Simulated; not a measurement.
# Bands by layer and vacuum level of the (211) face of bcc Rb (8-atom slab), part 2 of 2

How far below the vacuum do the levels of the (211) face of bcc Rb (8-atom slab) lie, and where along the normal do they sit?

DFT, PBEsol, plane-wave PAW, default files, scalar-relativistic.

So far: Set-up; Relaxing the atoms.

### 3. Bands by layer

The main run: bands along the zone's path, each state's share in the top and middle regions, the DOS and the planar potential.

Input file input.yaml:

```yaml
crystal:
  lattice:
    - [9.294840975, 0.0, 0.0]
    - [-11.8297976045, 4.1395668416, 0.0]
    - [0.0, 0.0, 32.0176216763]
  atoms:
    - { symbol: Rb, position: [0.1121381917, 0.1121381917, 0.7386522877] }
    - { symbol: Rb, position: [0.6801773582, 0.1801773582, 0.678623159] }
    - { symbol: Rb, position: [0.4465615847, 0.4465615847, 0.6021114986] }
    - { symbol: Rb, position: [0.0833333332, 0.5833333332, 0.535733942] }
    - { symbol: Rb, position: [0.7500000002, 0.7500000002, 0.464266058] }
    - { symbol: Rb, position: [0.3867717487, 0.8867717487, 0.3978885014] }
    - { symbol: Rb, position: [0.1531559751, 0.1531559751, 0.321376841] }
    - { symbol: Rb, position: [0.7211951416, 0.2211951416, 0.2613477123] }
kpoints:
  mp_grid: { grid: [12, 12, 1] }
scf:
  occupations: { method: fermi_dirac, width: 0.05 }
  n_extra_bands: 36
hamiltonian:
  xc: pbesol
  pseudopotentials: { kind: paw }
output:
  forces: true
  write_potential: true
  volumetric_format: []
  efg: { contact_densities: true }
  dos:
    projected: true
    de: 0.05
    e_range: [-30, 12]
    method: { smearing: { sigma: 0.15, scheme: gaussian } }
  eigenstates:
    kpoints:
      - [0.5, 0.0, 0.0]
      - [0.45833333, 0.0, 0.0]
      - [0.41666667, 0.0, 0.0]
      - [0.375, 0.0, 0.0]
      - [0.33333333, 0.0, 0.0]
      - [0.29166667, 0.0, 0.0]
      # [... 40 more points ...]
      - [0.25, -0.25, 0.0]
      - [0.375, -0.375, 0.0]
    e_range: [-8.0, 4.0]
    unfold:
      supercell_matrix: [[1, 0, 0], [0, 1, 0], [0, 0, 1]]
      layers:
        axis: 3
        edges: [0.136416, 0.359632, 0.401715, 0.598285, 0.640367, 0.863583]
```

Launch:

```sh
> dft run input.yaml --threads 4 --pin off --max-ram 10240MiB --backend cpu --events-out ev --progress --plain --runs-dir out
```

Numbers of over 12 decimals in the logs are rounded to 6 here.

Output:

```text
[...]
Rb: output.efg is read without spin–orbit coupling, which moves field gradients at and beside such atoms by some per cent and up to a factor of two; PAW files take it under magnetization.noncollinear and magnetization.spin_orbit
[...]
Crystal: 8 atoms, lattice volume = 1231.930 Å³
Basis set: ecut = 420 eV, 24029 PW (Γ), FFT grids on a1+a2, −2a1−a2, a3, exchange–correlation on 72×108×432 points (8 copies of the dense FFT grid, shifted against one another)
Bands: 72, of which v1, the nominal top of the filled ones, is band 36 counted from 1 (35 counted from 0)
Symmetry: 4 space group operations
[...]
k-points: 49 of 144
[...]
SCF iter   1: F=—  HF=-25735.459112 eV  |F-HF|=—  |Δ(HF+E_count)|=         —  Δρ=5.63e-4  dr2=1.21e-2  ethr=1.77e-3  ⟨swp⟩=10.9  Hψ=22305  notcnv=0  defer=579
[...]
SCF iter   7: F=-25735.464418 eV  HF=-25735.464418 eV  |F-HF|=2.62e-10  |Δ(HF+E_count)|=   3.53e-8  Δρ=6.44e-7  dr2=1.15e-8  ethr=1.39e-10  ⟨swp⟩=25.0  Hψ=33345  notcnv=0
SCF 1 converged in 7 iterations: F = -25735.464418 eV  dr2 = 1.15e-8
[...]
NSCF: frozen V_eff on 48 k-points
[...]
SCF converged after 7 iterations
Free energy (F): -25735.464418 eV
[...]
Internal energy: -25735.404664 eV  (E = F + TS)
E sigma→0 (E₀):  -25735.434541 eV
Entropy (-TS):   -0.059754 eV (-7.469 meV/atom)
Fermi energy:    0.272958 eV
[...]
--- Forces (eV/Å), atoms counted from 1 ---
  atom   1  Rb     0.00081240    -0.00132664     0.00188846
  atom   2  Rb     0.00130548    -0.00213184    -0.00116400
  atom   3  Rb    -0.00112148     0.00183137    -0.00180815
  atom   4  Rb     0.00756542    -0.01235428     0.04240604
  atom   5  Rb    -0.00756542     0.01235428    -0.04240604
  atom   6  Rb     0.00112148    -0.00183137     0.00180815
  atom   7  Rb    -0.00130548     0.00213184     0.00116400
  atom   8  Rb    -0.00081240     0.00132664    -0.00188846
  max |Σ_I F_I| component: 2.17e-18 eV/Å
--- PAW observables at the nuclei: V_zz in 10²¹ V/m², potentials from the cell's mean, atoms counted from 1 ---
  atom   1  Rb V_zz =    +1.198676   η = 0.8456   by run symmetry: allowed
            electrostatic potential = -5296.543074 V   contact ρ = 361355.799045 e/Å³
  atom   2  Rb V_zz =    +0.602245   η = 0.7851   by run symmetry: allowed
            electrostatic potential = -5296.763980 V   contact ρ = 361354.496472 e/Å³
  atom   3  Rb V_zz =    +0.181857   η = 0.5897   by run symmetry: allowed
            electrostatic potential = -5296.840198 V   contact ρ = 361354.429033 e/Å³
  atom   4  Rb V_zz =    +0.071677   η = 0.1135   by run symmetry: allowed
            electrostatic potential = -5296.851089 V   contact ρ = 361354.310866 e/Å³
  atom   5  Rb V_zz =    +0.071677   η = 0.1135   by run symmetry: allowed
            electrostatic potential = -5296.851089 V   contact ρ = 361354.310866 e/Å³
  atom   6  Rb V_zz =    +0.181857   η = 0.5897   by run symmetry: allowed
            electrostatic potential = -5296.840198 V   contact ρ = 361354.429033 e/Å³
  atom   7  Rb V_zz =    +0.602245   η = 0.7851   by run symmetry: allowed
            electrostatic potential = -5296.763980 V   contact ρ = 361354.496472 e/Å³
  atom   8  Rb V_zz =    +1.198676   η = 0.8456   by run symmetry: allowed
            electrostatic potential = -5296.543074 V   contact ρ = 361355.799045 e/Å³
--- Band table (eV; the first three rows and the last of 49) ---
  k-point 0: bands = [... 32 lower, -1.6844, -1.3869, -0.9160, -0.2791, 0.4151, 0.5762, 0.9140, 1.0424, ... 32 higher]
  k-point 1: bands = [... 32 lower, -1.6070, -1.3116, -0.8439, -0.2135, 0.4635, 0.4713, 0.7654, 1.0479, ... 32 higher]
  k-point 2: bands = [... 32 lower, -1.3795, -1.0903, -0.6320, -0.0211, 0.3308, 0.5470, 0.6732, 0.9476, ... 32 higher]
  k-point 48: bands = [... 32 lower, -0.9638, -0.9638, -0.6873, -0.6873, -0.2612, -0.2612, 0.2588, 0.2588, ... 32 higher]
```

Wall time 2.8 min (4 threads of Intel Xeon at 2.70GHz, shared host); peak memory 4.5 GiB.

Reading the cycles: dr2 is the Hartree energy of the density residual (eV), the measure of convergence; HF is the Harris–Foulkes estimate of the energy, which meets the free energy F at convergence.

Numbers from this step:

* free energy: -25735.4644 eV
* energy at zero smearing: -25735.4345 eV
* smearing term TS: 0.05975 eV
* Fermi energy: 0.2730 eV
* zero of energy: Fermi level
* share of occupied states in no projected shell: 0.0032 of the occupied states in the window
* DOS at the Fermi level: 7.288 states/eV/cell
* work function, upper face: 2.164 eV
* work function, lower face: 2.164 eV

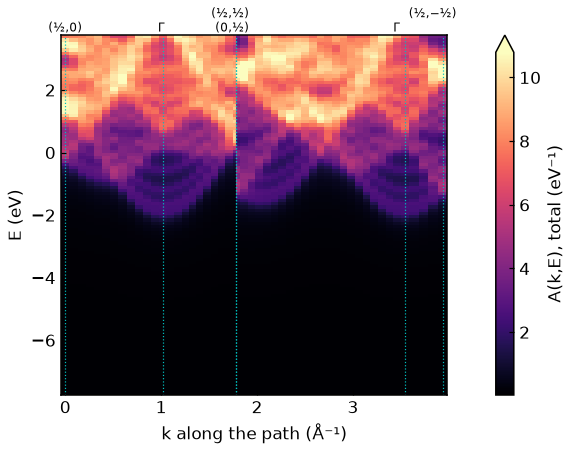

A(k,E), total over k along the path and E. Zero: Fermi level.

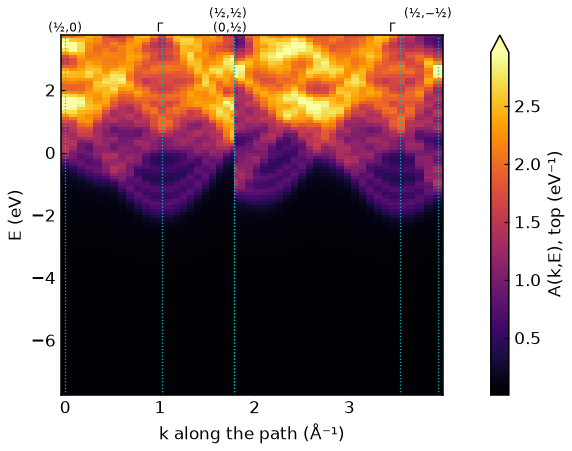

A(k,E), top over k along the path and E. Zero: Fermi level.

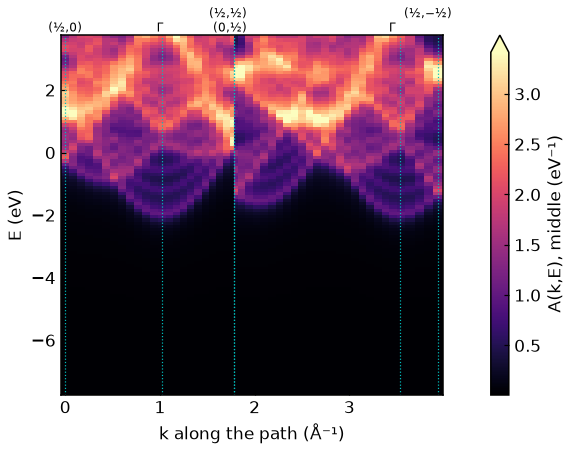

A(k,E), middle over k along the path and E. Zero: Fermi level.

Peaks of A(k,E) at the labelled points: for each region the eleven nearest the zero at most, each over 6 % of that point's highest, and the highest may be left out; weight and spread sum the levels within three half widths or 0.3 eV, so near peaks share levels. Peaks of the spectral function, the first 40 of 97 rows:

```
point  weight on  E (eV)  A (1/eV)  weight near the peak  rms spread of levels (eV)
(½,0)      total       0     5.825                     6                      0.264
(½,0)      total     0.4     4.905                     7                      0.375
(½,0)      total    1.38     10.94                    13                      0.294
(½,0)      total    2.54     8.874                     7                      0.195
(½,0)      total     3.5     11.12                    10                      0.211
(½,0)        top    0.08     1.489                 1.527                      0.251
(½,0)        top     0.4     1.451                 1.818                      0.356
(½,0)        top    1.64     3.249                 3.151                      0.235
(½,0)        top    2.54     2.638                 1.968                      0.178
(½,0)        top     3.5     3.211                 2.796                      0.204
(½,0)     middle   -0.14      2.28                 1.756                      0.195
(½,0)     middle    0.52     1.532                 1.773                      0.378
(½,0)     middle     1.3     3.545                 3.661                      0.276
(½,0)     middle    1.88     3.121                 3.618                      0.316
(½,0)     middle    3.34     2.095                 1.599                      0.148
    Γ      total   -1.68     2.565                     3                      0.316
    Γ      total    -1.2     2.333                     2                      0.235
    Γ      total   -0.54     2.361                     1                          0
    Γ      total     0.3      4.26                     5                      0.264
    Γ      total    0.84      7.54                     8                      0.295
    Γ      total    1.78      7.17                     8                      0.319
    Γ      total    2.26     6.948                     9                      0.343
    Γ      total     2.6     7.605                     9                      0.339
    Γ      total    3.24     6.259                     9                      0.397
    Γ        top   -1.66     0.744                 0.804                      0.294
    Γ        top    -1.2     0.714                 0.661                      0.235
    Γ        top   -0.54     0.604                 0.249                          0
    Γ        top    1.08      2.03                 2.462                       0.32
    Γ        top    1.78     1.935                 2.071                      0.318
    Γ        top    2.26     1.767                 2.359                      0.358
    Γ        top    2.72     2.063                 2.475                      0.344
    Γ        top    3.22     1.637                 2.235                      0.399
    Γ     middle   -1.94     1.009                 0.671                      0.118
    Γ     middle    -1.2     0.748                 0.471                      0.212
    Γ     middle   -0.54     0.775                 0.338                          0
    Γ     middle     0.3     1.554                 1.733                      0.264
    Γ     middle    0.84     2.388                 2.586                      0.315
    Γ     middle     1.6     1.904                  2.05                      0.304
    Γ     middle    2.28     1.849                 2.153                      0.324
    Γ     middle     2.6     1.894                 2.044                      0.297
```

The DOS has structure finer than the step of the table below, so its rows give means over 2.5 eV, whole bins alone (the curve runs from -30.0 to 3.73 eV). Peaks (eV: height): total -28.88: 41.4, -12.97: 120, 2.62: 22.2; Rb 4p -12.97: 120; Rb 5s 0.23: 7.50; Rb 5p* 2.62: 21.5; Rb 4s -28.88: 41.2.

* holds the states left over by the projection beside any projected weight of its own. DOS against E, zero at the Fermi level; means over each step; values in states/eV/cell:

```
E (eV)  total  Rb 4p    Rb 5s   Rb 5p*  Rb 4s
 -27.5   1.11      0  0.00551        0   1.10
 -25.0      0      0        0        0      0
 -22.5      0      0        0        0      0
 -20.0      0      0        0        0      0
 -17.5      0      0        0        0      0
 -15.0      0      0        0        0      0
 -12.5   19.2   19.1   0.0550        0      0
 -10.0      0      0        0        0      0
  -7.5      0      0        0        0      0
  -5.0      0      0        0        0      0
  -2.5  0.610      0    0.601  0.00885      0
   0.0   7.91      0     4.86     3.06      0
```

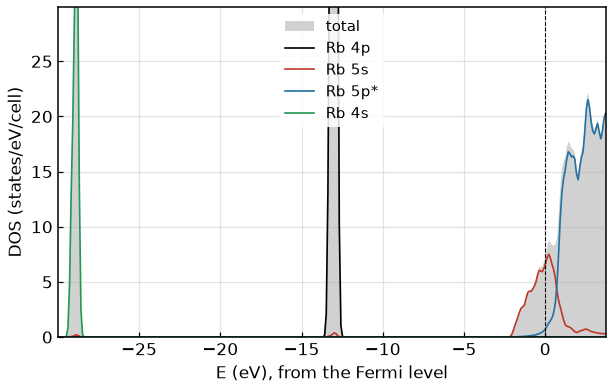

DOS, plotted against E. The peaks of deep states run off the scale.

This run's widths, added to any smearing of the DOS itself: Gaussian 0.3 eV, Lorentzian 0.05 eV plus 0.03 an eV of depth. Table of intensity by binding energy, zero at the Fermi level; values in % of the maximum within 13 eV:

```
binding energy (eV)  21.2 eV  100 eV  1486.7 eV  5414.7 eV  8047.8 eV
                  0     57.4    2.74      0.549       1.15       1.62
                  5   0.0912   0.169      0.126      0.142      0.154
                 10   0.0180   0.901      0.829      0.852      0.870
                 15        -    2.16       1.91       1.95       1.98
                 20        -   0.498      0.236      0.344      0.427
                 25        -    1.80      0.500       1.06       1.49
```

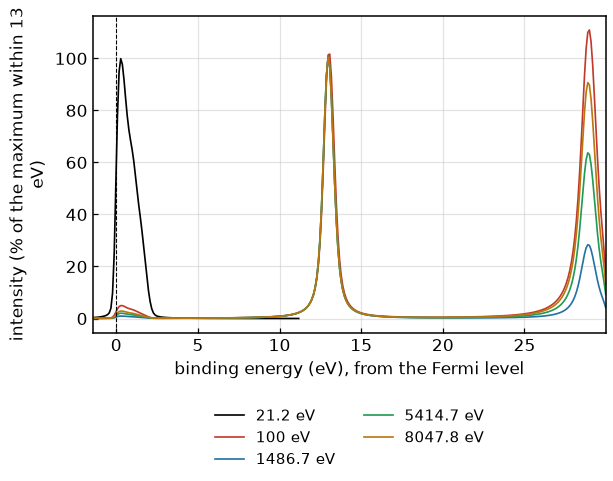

Intensity against binding energy.

Maxima picked by a test of local sharpness, so broad peaks and shoulders can be missing; peaks within 0.45 eV of a curve's cut are left out. Valence peaks, by row:

```
photon energy (eV)  binding energy (eV)  height (% of the maximum within 13 eV)  main shell  its share (%)
              21.2                  0.3                                     100       Rb 5s          86.96
               100                28.95                                   111.4       Rb 4s          99.94
               100                13.05                                   102.8       Rb 4p          99.79
               100                  0.3                                   4.987       Rb 5s          97.76
              1487                 28.9                                   28.46       Rb 4s          99.87
              1487                   13                                   100.9       Rb 4p          99.95
              5415                 28.9                                   63.93       Rb 4s          99.93
              5415                   13                                   100.8       Rb 4p          99.89
              8048                 28.9                                   91.05       Rb 4s          99.94
              8048                   13                                   100.7       Rb 4p          99.84
```

The planar mean, electrostatic potential oscillates, so the rows of the table below give means over windows of 2.22 Å about each position, cut where the curve ends. Its maxima inside the range that stand out by 2 % of the span (Å: eV): 9.3: -0.320, 11.6: 0.822, 13.8: 0.246, 16.0: 0.552, 18.2: 0.246, 20.5: 0.822, 22.7: -0.320. Its minima: 8.4: -4.43, 10.2: -4.29, 12.7: -4.24, 14.8: -4.26, 17.2: -4.26, 19.3: -4.24, 21.8: -4.29, 23.6: -4.43.

From the Fermi level. The planar mean, electrostatic potential by z; means over each step:

```
z (Å)  planar mean, electrostatic potential (eV)
 1.11                                       2.16
 3.33                                       2.16
 5.55                                       2.04
 7.77                                      -1.16
 9.99                                      -1.93
12.21                                      -1.34
14.43                                      -1.69
16.65                                      -1.52
18.87                                      -1.65
21.09                                      -1.31
23.31                                      -2.04
25.53                                       1.63
27.75                                       2.15
29.97                                       2.16
```

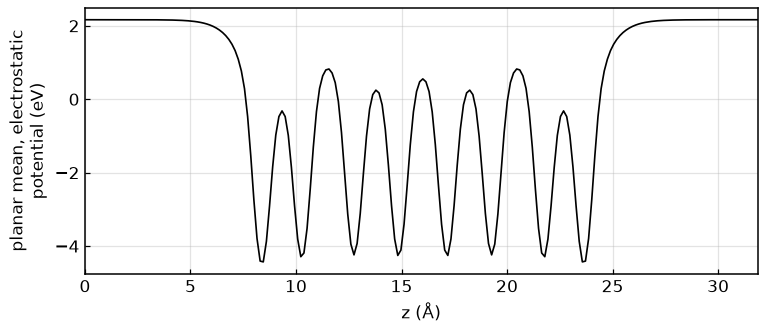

Planar mean, electrostatic potential, plotted against z.

The spectra weight each projected shell by its atomic cross section (Dirac–Hartree–Slater) and angular factor, for linear light with the analyser at 0° from the polarisation. Broadening, on top of any smearing of the DOS itself: a Gaussian of 0.3 eV and a Lorentzian of 0.05 eV plus 0.03 times the binding energy (full widths), Fermi edge at 20 K. Each atom is damped by exp[−depth/(λ cos θ)], θ = 0° from the normal, λ from the universal curve. Curves are cut 10 eV under the photon energy, above any shell that the free atom's threshold puts out of reach, or at the lower edge of the window: 11.2 eV at 21.2 eV, 30 eV at 100 eV, 30 eV at 1486.7 eV, 30 eV at 5414.7 eV and 30 eV at 8047.8 eV. A star in tables and legends marks shells that hold the states left over by the projection (0.3 % of the filled ones), a stand-in for orbitals that the files don't project on. Dipole terms alone, which is rough above 3 keV; no background, satellites or final-state effects.

How the area divides among the shells (%):

```
 shell  21.2 eV  100 eV  1486.7 eV  5414.7 eV  8047.8 eV
 Rb 4s      0.0    58.6       28.2       46.6       55.2
 Rb 5s     90.5     2.5        0.9        1.4        1.7
 Rb 4p      0.0    38.9       70.9       52.0       43.2
Rb 5p*      9.5     0.0        0.0        0.0        0.0
```

Regions along c: top from 20.5 to 27.6 Å, middle from 12.9 to 19.2 Å.

States with weight above 0.08 nearest the zero at (½,0) of the zone, within the window kept, -2.0 to 3.9 eV (levels that the program groups as degenerate share a row):

```
E (eV)  weight, total  weight, top  weight, middle
 -0.19           1.00         0.15            0.51
 -0.14           1.00         0.12            0.59
  0.01           1.00         0.27            0.25
  0.11           1.00         0.33            0.13
  0.37           1.00         0.34            0.28
  0.55           1.00         0.32            0.34
  0.93           1.00         0.29            0.28
  1.03           1.00         0.19            0.49
  1.23           1.00         0.14            0.52
  1.24           1.00         0.20            0.36
```

States with weight above 0.08 nearest the zero at Γ of the zone, within the window kept, -2.0 to 3.9 eV (levels that the program groups as degenerate share a row):

```
E (eV)  weight, total  weight, top  weight, middle
 -1.19           1.00         0.32            0.34
 -0.55           1.00         0.25            0.34
  0.14           1.00         0.30            0.21
  0.30           1.00         0.13            0.56
  0.64           1.00         0.34            0.14
  0.77           1.00         0.34            0.25
  0.81           1.00         0.12            0.58
  0.92           1.00         0.28            0.20
  1.09           1.00         0.34            0.31
  1.13           1.00         0.28            0.38
```

States with weight above 0.08 nearest the zero at (0,½) of the zone, within the window kept, -2.0 to 3.9 eV (levels that the program groups as degenerate share a row):

```
E (eV)  weight, total  weight, top  weight, middle
  0.24           2.00         0.24            1.18
  0.38           2.00         0.44            0.72
  0.52           2.00         0.56            0.47
  0.69           2.00         0.64            0.32
  0.95           2.00         0.36            1.18
  1.04           2.00         0.64            0.59
  1.37           2.00         0.51            0.71
  1.46           2.00         0.69            0.44
  1.71           2.00         0.82            0.19
  2.12           2.00         0.58            0.47
```

States with weight above 0.08 nearest the zero at (½,½) of the zone, within the window kept, -2.0 to 3.9 eV (levels that the program groups as degenerate share a row):

```
E (eV)  weight, total  weight, top  weight, middle
 -1.24           2.00         0.30            1.05
 -0.96           2.00         0.65            0.32
 -0.53           2.00         0.64            0.65
 -0.01           2.00         0.46            0.75
  0.78           2.00         0.67            0.33
  1.26           2.00         0.65            0.54
  1.72           2.00         0.55            0.42
  2.20           2.00         0.46            0.70
  2.47           2.00         0.26            0.88
  2.54           2.00         0.71            0.14
```

The largest force component on a free atom is 0.002 eV/Å, so the atoms are at rest for these settings too. At the Fermi level the DOS is 7.29 states/eV a cell, and on the broadened curves Rb 5s holds 90 % of the total there.

### 4. What came out

| Property | Result |
| --- | --- |
| work function | 2.16 eV |
| states held at the top | 2.58 eV at (½,0) (40 % on each face); 2.68 eV at (½,½) (46 % on each face) |

In words: The Fermi level of the (211) face of bcc Rb (8-atom slab) lies 2.16 eV below the vacuum. 2 levels of weight over 0.3 between −3.0 and 3.0 eV at the labelled points keep to the outer layers (over 36 % in the top region, under 6 % in the middle), as surface states do (in so thin a slab a quantum-well level with a node in the middle can look the same); of these the nearest to the zero is at 2.58 eV ((½,0)), an empty state that only inverse or two-photon photoemission would see. At 21.2 eV the valence spectrum has its highest listed peak within 10.8 eV at 0.3 eV (Rb 5s). The shell named is the one with most of the intensity, cross sections included, not always the one with most states there. In the main run, from 1486.7 eV towards hard X-rays the Rb 4s share grows by 27 points, as its cross section falls more slowly with photon energy than those of the shells it gains on. Small or evenly spaced maxima in the DOS and spectra can be ripples of the k-mesh or the slab's few quantum-well levels.

[Logs are printed without paths, hosts, clocks, repeated set-up lines and the standing remarks that a program may print on its own settings, such as how far it seeks lower states.]

[Hosts, paths, dates, database ids (printed as entryN), source tags and the programs' standing remarks are cut or masked in the printed files.]

[Maps of the electrostatic potential energy from the program leave out the sawtooth potential of an applied field or a dipole correction, so their vacuum need not be flat; work functions include it.]
